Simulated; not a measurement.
# NaSe+ (triplet): from Hartree-Fock to the top rungs, cc-pVTZ, part 2 of 2

Gaussian basis; cc-pVTZ, core rule «outside noble gas», up to 19 orbitals frozen. Earlier steps stand in the parts before.

### 6 CISD as a restricted active space (open shells left free, so some higher excitations enter)

Contents of in.yaml:

```yaml
crystal:
  periodic: [false, false, false]
  atoms:
    - {symbol: Se, position_ang: [0.000000, 0.000000, 0.000000]}
    - {symbol: Na, position_ang: [0.000000, 0.000000, 2.604000]}
basis:
  gaussian: {orbitals: cc-pVTZ}
total_charge: 1
magnetization: {spin_polarized: false, initial_magnetization: 2}
correlation: {active_space: {ras: {orbitals: [2, 2, 54], electrons: 6, max_holes: 2, max_particles: 2}, fixed_orbitals: true}}
```

Command:

```
dft run in.yaml --threads 1 --pin off --events-out ev --progress --plain --max-ram 2393MiB
```

Log:

```text
Functional definition: HF
  name "HF"
  cite "Fock, Z. Phys. 61, 126 (1930) doi:10.1007/BF01340294"
  parent pbe
  exchange = exact_x
  correlation = 0
471 factors; integrals over basis functions are off by at most 1.0e-3 eV
mean field evaluation 1: about -69703.0805 eV, gradient 1.3e1 eV
mean field evaluation 2: about -69703.1052 eV, gradient 1.3e1 eV
mean field evaluation 4: about -69703.4560 eV, gradient 5.3e-1 eV
mean field evaluation 8: about -69703.4585 eV, gradient 7.8e-5 eV
mean field evaluation 16: about -69702.7284 eV, gradient 6.7e0 eV
mean field evaluation 32: about -69702.9271 eV, gradient 1.6e-6 eV
mean field evaluation 64: about -69702.9271 eV, gradient 3.3e-4 eV
mean field -69703.45847287 eV, -2561.5548521770 hartree, gradient 1.9e-6 eV, S^2 2.000000; 10 other end points of the search recorded, 0 dependent functions left out
reference -69703.45847287 eV, -2561.5548521770 hartree; 23, 21 occupied and 54, 56 virtual orbitals, 471 factors
state -69706.75475279 eV, -2561.6759882297 hartree
Total energy: -69706.75475279 eV, -2561.6759882297 hartree
```

Wall time 5.5 s (1 thread of AMD EPYC 7B13, shared host).

From the report: 29,388 determinants.

### 7 CCSDT(Q) on ROHF

in.yaml, as its differences from that of step 6:

```diff
@@ -9,2 +9,2 @@
 magnetization: {spin_polarized: false, initial_magnetization: 2}
-correlation: {active_space: {ras: {orbitals: [2, 2, 54], electrons: 6, max_holes: 2, max_particles: 2}, fixed_orbitals: true}}
+correlation: {method: ccsdt_q, electrons: outside_noble_gas}
```

Launched as before.

Log:

```text
Functional definition: HF
  name "HF"
  cite "Fock, Z. Phys. 61, 126 (1930) doi:10.1007/BF01340294"
  parent pbe
  exchange = exact_x
  correlation = 0
810 factors; integrals over basis functions are off by at most 1.9e-7 eV
mean field evaluation 1: about -69703.0780 eV, gradient 1.3e1 eV
mean field evaluation 2: about -69703.1057 eV, gradient 1.3e1 eV
mean field evaluation 4: about -69703.4558 eV, gradient 5.3e-1 eV
mean field evaluation 8: about -69703.4585 eV, gradient 2.0e-2 eV
mean field evaluation 16: about -69703.4217 eV, gradient 5.1e-1 eV
mean field evaluation 32: about -69702.9255 eV, gradient 1.4e-1 eV
mean field evaluation 64: about -69703.0985 eV, gradient 4.5e0 eV
mean field evaluation 96: about -69702.7292 eV, gradient 6.7e0 eV
mean field evaluation 128: about -69702.9255 eV, gradient 4.7e-1 eV
mean field evaluation 160: about -69703.4585 eV, gradient 8.0e-4 eV
mean field -69703.45850346 eV, -2561.5548533012 hartree, gradient 4.3e-6 eV, S^2 2.000000; 10 other end points of the search recorded, 0 dependent functions left out
mean field evaluation 192: about -69703.1536 eV, gradient 4.8e0 eV
mean field evaluation 224: about -69703.0674 eV, gradient 1.3e-4 eV
determinant -69703.45850346 eV, -2561.5548533012 hartree, with singles and doubles -69706.82886734 eV, -2561.6787118892 hartree
determinant -69702.92717019 eV, -2561.5353271634 hartree, with singles and doubles -69706.31878602 eV, -2561.6599667464 hartree
determinant -69703.45850346 eV, -2561.5548533012 hartree, with singles and doubles -69706.81938215 eV, -2561.6783633147 hartree
determinant -69702.92717019 eV, -2561.5353271634 hartree, with singles and doubles -69706.31107291 eV, -2561.6596832949 hartree
19 core orbitals not correlated: weight in the atoms' cores, before any rotation towards them, 1.000 or more for the frozen orbitals, at most 0.000 for the correlated occupied ones
reference -69703.45850346 eV, -2561.5548533012 hartree; 4, 2 occupied and 54, 56 virtual orbitals, 810 factors
second order -2.78830516 eV of doubles, -0.08625679 eV of singles
cycle   1  -3.25758652 eV  change   -3.8e-1 eV  update   4.7e-2
cycle   2  -3.48467892 eV  change   -2.3e-1 eV  update   1.8e-2
cycle   3  -3.48176878 eV  change    2.9e-3 eV  update   4.1e-3
cycle   4  -3.48202867 eV  change   -2.6e-4 eV  update   1.9e-3
cycle   5  -3.48295326 eV  change   -9.2e-4 eV  update   8.8e-4
cycle   6  -3.48232666 eV  change    6.3e-4 eV  update   4.6e-4
cycle   7  -3.48233318 eV  change   -6.5e-6 eV  update   2.2e-4
cycle   8  -3.48263464 eV  change   -3.0e-4 eV  update   1.0e-4
cycle   9  -3.48262195 eV  change    1.3e-5 eV  update   3.9e-5
cycle  10  -3.48257639 eV  change    4.6e-5 eV  update   1.9e-5
cycle  11  -3.48256749 eV  change    8.9e-6 eV  update   9.7e-6
cycle  12  -3.48257931 eV  change   -1.2e-5 eV  update   4.4e-6
cycle  13  -3.48258224 eV  change   -2.9e-6 eV  update   4.0e-6
cycle  14  -3.48258265 eV  change   -4.1e-7 eV  update   1.8e-6
cycle  15  -3.48258227 eV  change    3.8e-7 eV  update   1.3e-6
cycle  16  -3.48258209 eV  change    1.8e-7 eV  update   5.7e-7
perturbative correction -0.00253713 eV, -0.0000932380 hartree
Total energy: -69706.94362269 eV, -2561.6829290704 hartree
```

It took 36 s on 1 thread of AMD EPYC 7B13, shared host; peak memory 0.46 GiB.

From the report: correlation -3.4851 eV; T1 0.015; largest double amplitude 0.04.

### 8 CCSDT(Q) on UHF

in.yaml, as its differences from that of step 7:

```diff
@@ -8,3 +8,3 @@
 total_charge: 1
-magnetization: {spin_polarized: false, initial_magnetization: 2}
+magnetization: {spin_polarized: true, initial_magnetization: 2}
 correlation: {method: ccsdt_q, electrons: outside_noble_gas}
```

Same command.

Log:

```text
Functional definition: HF
  name "HF"
  cite "Fock, Z. Phys. 61, 126 (1930) doi:10.1007/BF01340294"
  parent pbe
  exchange = exact_x
  correlation = 0
810 factors; integrals over basis functions are off by at most 1.9e-7 eV
mean field evaluation 1: about -69703.0318 eV, gradient 1.1e1 eV
mean field evaluation 2: about -69703.0612 eV, gradient 1.1e1 eV
mean field evaluation 4: about -69703.5906 eV, gradient 9.0e-1 eV
mean field evaluation 8: about -69703.6028 eV, gradient 1.2e-4 eV
mean field evaluation 16: about -69703.5547 eV, gradient 8.8e-1 eV
mean field evaluation 32: about -69703.0675 eV, gradient 1.6e-6 eV
mean field evaluation 64: about -69703.5714 eV, gradient 1.8e0 eV
mean field evaluation 96: about -69703.0674 eV, gradient 1.0e-2 eV
mean field evaluation 128: about -69702.5018 eV, gradient 1.1e1 eV
mean field evaluation 160: about -69703.3084 eV, gradient 4.5e0 eV
mean field -69703.60285488 eV, -2561.5601581180 hartree, gradient 5.3e-6 eV, S^2 2.011123; 10 other end points of the search recorded, 0 dependent functions left out
determinant -69703.60285488 eV, -2561.5601581180 hartree, with singles and doubles -69706.83755704 eV, -2561.6790312298 hartree
determinant -69703.06745004 eV, -2561.5404823531 hartree, with singles and doubles -69706.32772958 eV, -2561.6602954163 hartree
determinant -69703.60285488 eV, -2561.5601581180 hartree, with singles and doubles -69706.83249649 eV, -2561.6788452580 hartree
determinant -69703.06745004 eV, -2561.5404823531 hartree, with singles and doubles -69706.32412910 eV, -2561.6601631008 hartree
19 core orbitals not correlated: weight in the atoms' cores, before any rotation towards them, 1.000 or more for the frozen orbitals, at most 0.000 for the correlated occupied ones
reference -69703.60285488 eV, -2561.5601581180 hartree; 4, 2 occupied and 54, 56 virtual orbitals, 810 factors
second order -2.70948888 eV of doubles, -0.00000000 eV of singles
cycle   1  -3.10739337 eV  change   -4.0e-1 eV  update   5.0e-2
cycle   2  -3.34783942 eV  change   -2.4e-1 eV  update   1.9e-2
cycle   3  -3.34727892 eV  change    5.6e-4 eV  update   4.4e-3
cycle   4  -3.34690968 eV  change    3.7e-4 eV  update   2.0e-3
cycle   5  -3.34760252 eV  change   -6.9e-4 eV  update   8.9e-4
cycle   6  -3.34718630 eV  change    4.2e-4 eV  update   4.9e-4
cycle   7  -3.34722824 eV  change   -4.2e-5 eV  update   2.4e-4
cycle   8  -3.34748934 eV  change   -2.6e-4 eV  update   1.1e-4
cycle   9  -3.34746535 eV  change    2.4e-5 eV  update   4.2e-5
cycle  10  -3.34741182 eV  change    5.4e-5 eV  update   2.0e-5
cycle  11  -3.34740449 eV  change    7.3e-6 eV  update   1.1e-5
cycle  12  -3.34741911 eV  change   -1.5e-5 eV  update   4.7e-6
cycle  13  -3.34742315 eV  change   -4.0e-6 eV  update   4.1e-6
cycle  14  -3.34742386 eV  change   -7.0e-7 eV  update   2.0e-6
cycle  15  -3.34742336 eV  change    5.0e-7 eV  update   1.4e-6
cycle  16  -3.34742313 eV  change    2.3e-7 eV  update   6.6e-7
perturbative correction -0.00233533 eV, -0.0000858218 hartree
Total energy: -69706.95261335 eV, -2561.6832594711 hartree
```

It took 32 s on 1 thread of AMD EPYC 7B13, shared host; peak memory 0.44 GiB.

From the report: ⟨S²⟩ of the determinant 2.011 (pure triplet: 2.00); correlation -3.3498 eV; T1 0.009; largest double amplitude 0.04.

### 9 All levels against the top one

The yardstick is UCCSDT(Q), where the cluster series has nearly closed. Rows without a time are mean-field rows or come out of runs for another level: lower rungs of the coupled-cluster runs, or the Hartree-Fock search.

Differences are taken before rounding.

| method | energy from the lowest ROHF (kJ/mol) | from UCCSDT(Q) (kJ/mol) | time |
| --- | --- | --- | --- |
| ROHF | 0.0 | +337.1 |  |
| UHF | -13.9 | +323.2 |  |
| RMP2 | -277.4 | +59.8 |  |
| UMP2 | -275.4 | +61.8 |  |
| CISD | -318.0 | +19.1 | 5.5 s |
| RCCSD | -324.3 | +12.9 |  |
| UCCSD | -325.5 | +11.6 |  |
| RCCSD(T) | -334.4 | +2.7 | 9.5 s |
| UCCSD(T) | -335.2 | +1.9 | 9 s |
| BCCD(T) | -334.4 | +2.7 | 10 s |
| RCCSDT | -336.0 | +1.1 |  |
| UCCSDT | -336.9 | +0.2 |  |
| RCCSDT(Q) | -336.3 | +0.9 | 36 s |
| UCCSDT(Q) | -337.1 | 0 | 32 s |

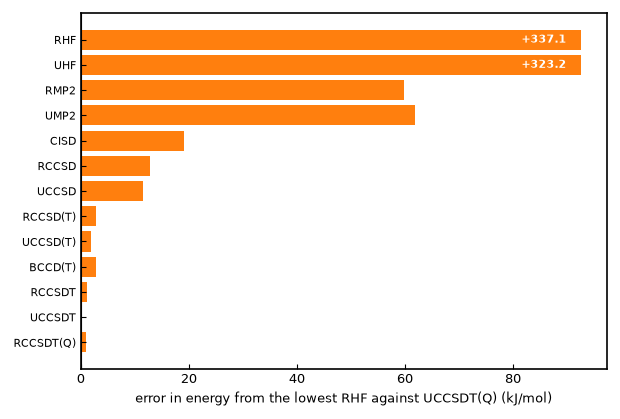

Error of each method against UCCSDT(Q). Bars with a number in them are cut short.

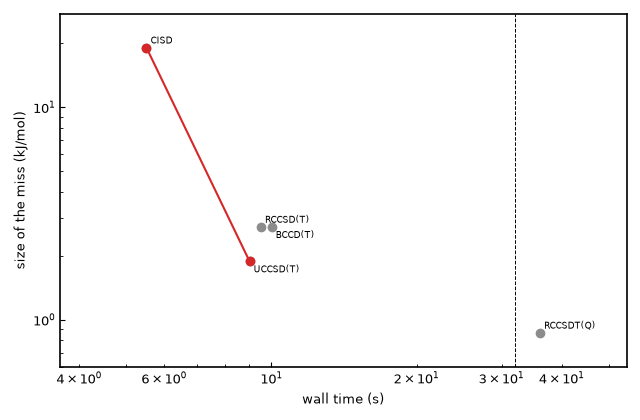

Accuracy for the time spent; red marks the levels that beat every quicker one drawn (of those quicker than the yardstick), and the dashed line is the time of UCCSDT(Q). Times are from a shared host.

### 10 Results

The summary covers parts 1 to 2.

```
                         quantity                                                   value
    UCCSDT(Q) from the ROHF energy                                              -3.4941 eV
              RMP2 from UCCSDT(Q)                                            +59.8 kJ/mol
              UMP2 from UCCSDT(Q)                                            +61.8 kJ/mol
             RCCSD from UCCSDT(Q)                                            +12.9 kJ/mol
          RCCSD(T) from UCCSDT(Q)                                             +2.7 kJ/mol
          UCCSD(T) from UCCSDT(Q)                                             +1.9 kJ/mol
         RCCSDT(Q) from UCCSDT(Q)                                             +0.9 kJ/mol
levels within 1 kcal/mol (43 meV)  RCCSD(T), UCCSD(T), BCCD(T), RCCSDT, UCCSDT, RCCSDT(Q)
                    T1 diagnostic                                                   0.015
```

In words: RCCSD(T) lands +2.7 kJ/mol from the yardstick (0.8 % of the correlation energy). These misses are within one basis, not against nature; the frozen cores of restricted and unrestricted runs differ, which can shift their rows.

With open shells the CI space here admits some higher excitations, so it is larger than plain CISD.

UCCSD(T) reaches 1.9 kJ/mol from the reference in 9 s, where UCCSDT(Q) took 32 s; the quickest level in the cost chart, CISD, takes 5.5 s and misses by 19.1 kJ/mol.
